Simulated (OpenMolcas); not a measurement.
## Multiconfigurational calculation, with input and output: V⁴⁺

V⁴⁺, among 4 point charges of −2 e at 1.95 Å, tetrahedron (Td), whose field is part of the energies. Computed at this level: state-averaged CASSCF, active space 1 electron in the shell 3d, basis ANO-RCC-VTZP, DKH2 scalar Hamiltonian, spin-orbit coupling by RASSI with atomic mean-field integrals (OpenMolcas).

The program's output (extracts):
```
--- SEWARD ---
Basis set label: V.ANO-RCC...6S5P3D2F1G.

      Electronic valence basis set:
      ------------------
      Associated Effective Charge  23.000000 au
      Associated Actual Charge     23.000000 au
      Nuclear Model: Point charge

      Shell  nPrim  nBasis  Cartesian Spherical Contaminant
         s      21       6        X
         p      15       5        X
         d      10       3                 X
         f       6       2                 X
         g       4       1                 X
                  Relativistic Douglas-Kroll-Hess integrals:
                    - DKH order of Hamiltonian: 2
                    - DKH order of Properties : 0
                  Atomic mean-field integrals
--- RASSCF ---
Wave function specifications:
      -----------------------------

      Number of closed shell electrons          18
      Number of electrons in active shells       1
      Max number of holes in RAS1 space          0
      Max nr of electrons in RAS3 space          0
      Number of inactive orbitals                9
      Number of active orbitals                  5
      Number of secondary orbitals              45
      Spin quantum number                      0.5
      State symmetry                             1
Orbital specifications:
      -----------------------

      Symmetry species                           1
                                                 a
      Frozen orbitals                            0
      Inactive orbitals                          9
      Active orbitals                            5
      RAS1 orbitals                              0
      RAS2 orbitals                              5
      RAS3 orbitals                              0
      Secondary orbitals                        45
      Deleted orbitals                           0
      Number of basis functions                 59
      Number of CSFs                             5
      Number of root(s) required                 5
      Iter CI   SX   CI       RASSCF       Energy    max ROT     max BLB   max BLB  Level Ln srch  Step   QN
          iter iter root      energy       change     param      element    value   shift minimum  type update
 Nr of preliminary CI iterations:   1
        1   1   11    0  -953.09838958    0.00E+00  -2.97E-01*   8  22 1 -5.28E-01*  0.17   0.00    SX    NO
        2   1   11    0  -953.37783606   -2.79E-01* -9.38E-03    9  26 1 -8.91E-02*  0.33   0.00    SX    NO
        3   1   11    0  -953.38283768   -5.00E-03*  4.21E-03    2  17 1 -9.23E-03*  0.31   0.00    SX    NO
        4   1    9    0  -953.38296659   -1.29E-04*  2.58E-04    6  17 1 -2.54E-03*  0.31   0.00    SX    NO
        5   1    8    0  -953.38297112   -4.53E-06* -1.36E-04    9  10 1  5.01E-04*  0.31   1.08    QN   YES
        6   1    6    0  -953.38297147   -3.51E-07*  4.88E-05    9  10 1  1.49E-04*  0.31   1.24    QN   YES
        7   1    6    0  -953.38297150   -2.90E-08*  9.87E-06    9  26 1  2.30E-05   0.31   1.13    QN   YES
        8   1    5    0  -953.38297150   -1.18E-09  -4.56E-06    7  18 1 -3.79E-06   0.31   1.05    QN   YES
      Convergence after  8 iterations
        9   1    5    0  -953.38297150   -3.30E-11  -4.56E-06    9  26 1 -4.74E-07   0.31   1.05    QN   YES
      Natural orbitals and occupation numbers for root  1
      sym 1:   1.000000   0.000000   0.000000   0.000000   0.000000
      Natural orbitals and occupation numbers for root  2
      sym 1:   0.000000  -0.000000   1.000000   0.000000   0.000000
      Natural orbitals and occupation numbers for root  3
      sym 1:   0.000000   0.000000   0.000000   1.000000   0.000000
::    RASSCF root number  1 Total energy:   -953.38767967
::    RASSCF root number  2 Total energy:   -953.38767967
::    RASSCF root number  3 Total energy:   -953.37983272
::    RASSCF root number  4 Total energy:   -953.37983272
::    RASSCF root number  5 Total energy:   -953.37983272
--- RASSI ---
SPIN-FREE ENERGIES:
  (Shifted by EMIN (a.u.) =       -953.3876796749)

 SF State       Relative EMIN(au)   Rel lowest level(eV)    D:o, cm**(-1)      L_eff

     1             0.0000000000        0.0000000000              0.0000         2.0
     2             0.0000000000        0.0000000000              0.0000         2.0
     3             0.0078469589        0.2135266287           1722.2084         2.0
     4             0.0078469589        0.2135266287           1722.2084         2.0
     5             0.0078469589        0.2135266287           1722.2084         2.0
     Dipole printing threshold changed to   1.00000000E+00

++ Dipole transition strengths (spin-free states):
   -----------------------------------------------
     for osc. strength at least  1.00000000E+00

  ( Max oscillator strength is only    3.5524898838345330E-008 )
--
Eigenvalues of complex Hamiltonian:
   -----------------------------------
  (Shifted by EMIN (a.u.) =       -953.3876796749)

 SO State       Relative EMIN(au)   Rel lowest level(eV)    D:o, cm**(-1)     J-value

     1            -0.0002433315        0.0000000000              0.0000         1.9
     2            -0.0002433315        0.0000000000              0.0000         1.9
     3            -0.0002433315        0.0000000000              0.0000         1.1
     4            -0.0002433315        0.0000000000              0.0000         1.1
     5             0.0075391145        0.2117711443           1708.0495         1.2
     6             0.0075391145        0.2117711443           1708.0495         1.2
     7             0.0075391145        0.2117711443           1708.0495         2.0
     8             0.0075391145        0.2117711443           1708.0495         2.0
     9             0.0089493107        0.2501445398           2017.5518         2.0
    10             0.0089493107        0.2501445398           2017.5518         2.0
Weights of the five most important spin-orbit-free states for each spin-orbit state.

 SO State  Total energy (au)           Spin-free states, spin, and weights
 -------------------------------------------------------------------------------------------------------
    1        -0.000243       2 0.5  0.7332    1 0.5  0.2355    3 0.5  0.0192    4 0.5  0.0095    5 0.5  0.0025
    2        -0.000243       2 0.5  0.5236    1 0.5  0.4451    3 0.5  0.0154    5 0.5  0.0087    4 0.5  0.0072
    3        -0.000243       1 0.5  0.5249    2 0.5  0.4438    4 0.5  0.0137    5 0.5  0.0121    3 0.5  0.0055
    4        -0.000243       1 0.5  0.7319    2 0.5  0.2368    5 0.5  0.0184    4 0.5  0.0113    3 0.5  0.0016
    5         0.007539       5 0.5  0.6290    4 0.5  0.1854    3 0.5  0.1543    1 0.5  0.0181    2 0.5  0.0132
    6         0.007539       5 0.5  0.6286    4 0.5  0.1878    3 0.5  0.1523    1 0.5  0.0182    2 0.5  0.0131
    7         0.007539       3 0.5  0.4935    4 0.5  0.4584    2 0.5  0.0182    5 0.5  0.0168    1 0.5  0.0131
    8         0.007539       3 0.5  0.4915    4 0.5  0.4600    2 0.5  0.0181    5 0.5  0.0172    1 0.5  0.0132
    9         0.008949       3 0.5  0.3333    4 0.5  0.3333    5 0.5  0.3333    2 0.5  0.0000    1 0.5  0.0000
   10         0.008949       3 0.5  0.3333    4 0.5  0.3333    5 0.5  0.3333    1 0.5  0.0000    2 0.5  0.0000
 -------------------------------------------------------------------------------------------------------
```

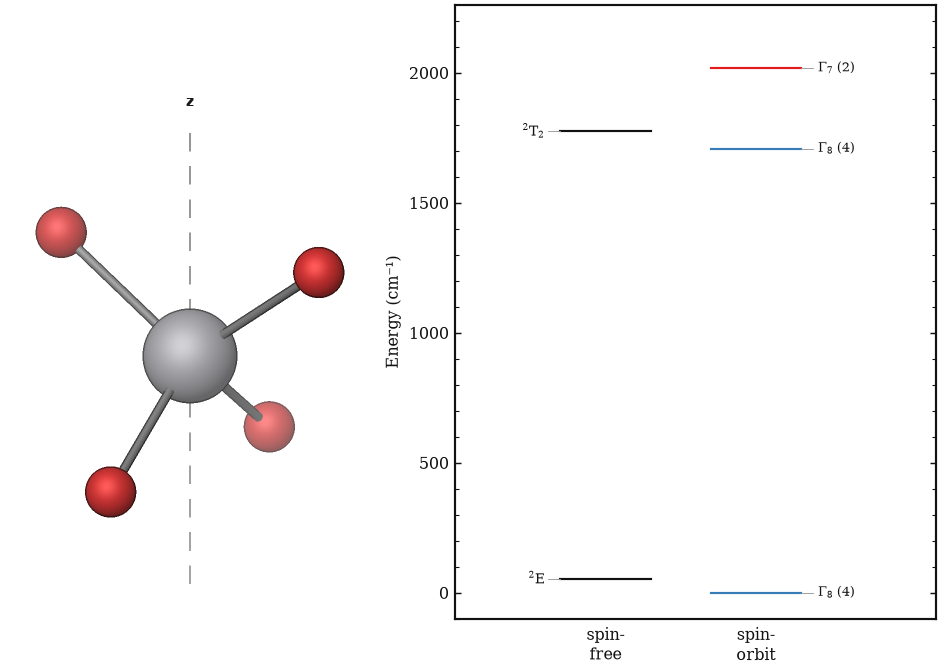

**Figure 1.** V⁴⁺ (3d) among 4 point charges of −2 e at 1.95 Å, arranged as: tetrahedron (Td), with its levels. Labels give the representation in O, Td, D4 or D3 as the site allows (double group for half-integer spin) where it could be assigned and, in brackets, the degeneracy; spin-free states, where drawn, share the zero of the spin-orbit levels. The ground level is Γ₈, 4-fold degenerate, 100 % from states of spin multiplicity 2. The next level lies at 1,710 cm⁻¹ (Γ₈). The lowest spin-free state is ²E, from the free-ion D term; of the same spin there follows at 1,720 cm⁻¹ (²T₂) above it. A ligand-field fit to the spin-free states gives |10Dq| = 1,720 cm⁻¹.

Input file:
```
&GATEWAY
Coord
1

V 0.0 0.0 0.0
Basis=ANO-RCC-VTZP
Group=NoSym
NoMove
AngMom=0.0 0.0 0.0
AMFI
XField
4 Angstrom 0
1.125833 1.125833 1.125833 -2.000000
1.125833 -1.125833 -1.125833 -2.000000
-1.125833 1.125833 -1.125833 -2.000000
-1.125833 -1.125833 1.125833 -2.000000
&SEWARD
&RASSCF
FileOrb=start.orb
Symmetry=1
Spin=2
nActEl=1 0 0
Inactive=9
Ras2=5
CIRoot=5 5 1
SDav=5
CIMx=300
Iter=120 100
PrWF=0.3
OrbListing=Nothing
MaxOrb=0
>>> COPY $Project.JobIph JOB001
&RASSI
NrOfJobIphs=1 5
1 2 3 4 5
IphNames
JOB001
EJob
SpinOrbit
DIPRint=1.0
SOCoupling=1000.0
Subsets=2
Property=9
'ANGMOM' 1 'ANGMOM' 2 'ANGMOM' 3 'MLTPL  1' 1 'MLTPL  1' 2 'MLTPL  1' 3
'AMFI' 1 'AMFI' 2 'AMFI' 3
SOProperty=3
'ANGMOM' 1 'ANGMOM' 2 'ANGMOM' 3
```

The file start.orb holds starting orbitals from an earlier step. A driver script formed the levels outside the program, from RASSI's spin-orbit matrix and the active-space energies, averaged over the components of each term or state.

Command:
```bash
OMP_NUM_THREADS=1 MOLCAS_MEM=1689 MOLCAS_PROJECT=a pymolcas a.inp > a.log  # once for each step of the input, in one work folder
```

Key numbers:

```tsv
quantity	value
outcome	converged
energy of the lowest spin-free term	−953.38768 hartree
energy of the lowest spin-orbit level	−953.38792 hartree
largest spread among components of a term	0.0 cm⁻¹
hardware	1 CPU thread, shared host
wall time	1.7 s
```

Notes:

To bear in mind: point charges lack covalency, field too small at true ligand charges.
